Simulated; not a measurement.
Single-point calculation of BSiH₅O

System: BSiH₅O.
Method: RKS PBE0-D4/def2-TZVPP.

The geometry comes from this level: PBE0-D4/def2-TZVP.

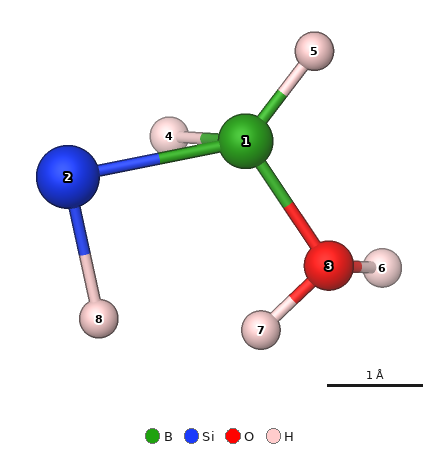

Figure 1. The structure as given in the input (ball-and-stick view, seen at a tilt; atoms are numbered from 1 in the order of the input). Bond lengths as drawn: B–H 1.19 to 1.33 Å, B–O 1.59 Å, B–Si 1.93 Å, H–O 0.97 to 0.99 Å and H–Si 1.57 Å.

## Input
```yaml
crystal:
  periodic: [false, false, false]
  atoms:
    - {symbol: B, position_ang: [-0.669380, 0.430614, 0.159553]}
    - {symbol: Si, position_ang: [-1.317677, -1.315878, 0.663045]}
    - {symbol: O, position_ang: [0.911449, 0.496662, 0.031220]}
    - {symbol: H, position_ang: [-1.072772, -0.375339, -0.822845]}
    - {symbol: H, position_ang: [-1.113770, 1.527738, 0.005906]}
    - {symbol: H, position_ang: [1.258428, 0.855836, -0.798024]}
    - {symbol: H, position_ang: [1.130826, -0.461785, 0.119785]}
    - {symbol: H, position_ang: [0.147521, -1.836675, 0.432613]}
basis:
  gaussian: {orbitals: def2-TZVPP}
hamiltonian: {xc: pbe0, dispersion: d4}
output: {orbitals: {seedname: orbitals}}
```

Hardware: 2 threads of Intel Xeon, 11 GiB of memory available, shared host.

Command:
```bash
dft run in.yaml --threads 2 --pin off --events-out ev --progress --plain --max-ram 4352MiB
```

## Output
```
Functional definition: PBE0
  name "PBE0"
  cite "Adamo & Barone, J. Chem. Phys. 110, 6158 (1999) doi:10.1063/1.478522"
  cite "Perdew, Burke & Ernzerhof, Phys. Rev. Lett. 77, 3865 (1996) doi:10.1103/PhysRevLett.77.3865"
  parent pbe
  parameter a = 0.25
  parameter kappa = 0.804
  parameter beta = 0.06672455060314922
  exchange = (1 - a)*pbe_x(kappa = kappa, mu = beta*pi^2/3) + a*exact_x
  correlation = pbe_c(beta = beta)
906 factors; their error is unknown
mean field evaluation 1: about -10670.4999 eV, gradient 4.5e1 eV
mean field evaluation 2: about -10666.5621 eV, gradient 6.3e1 eV
mean field evaluation 4: about -10674.9526 eV, gradient 2.3e0 eV
mean field evaluation 8: about -10674.9633 eV, gradient 2.2e-2 eV
mean field evaluation 16: about -10674.9820 eV, gradient 4.1e-5 eV
mean field -10674.98203184 eV, -392.2983539074 hartree, gradient 4.1e-5 eV, S^2 0.000000; 0 other end points of the search recorded, 0 dependent functions left out
reference -10674.98205999 eV, -392.2983549419 hartree; 16, 16 occupied and 158, 158 virtual orbitals, 906 factors
Total energy: -10675.09118981 eV, -392.3023653890 hartree
```

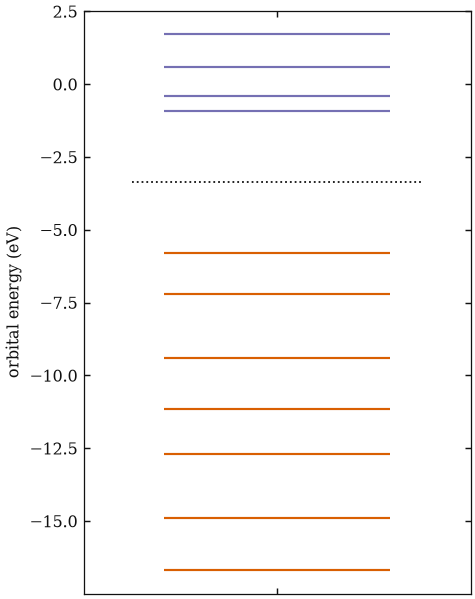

Figure 2. Orbital energies near the frontier; the dotted line parts filled from empty levels, and levels within 0.02 eV of each other stand side by side. Highest filled −5.79 eV, lowest empty −0.90 eV, 4.89 eV apart.

## Results in brief

| quantity | value |
| --- | --- |
| outcome | converged |
| total energy | −10675.0912 eV |
| mean-field energy | −10674.9821 eV |
| dispersion energy | −0.1091 eV |
| SCF solution under orbital rotations | stable |
| HOMO | −5.79 eV |
| LUMO | −0.90 eV |
| wall time | 2 s (CPU time 3.7 s) |
| peak memory | 0.34 GiB |
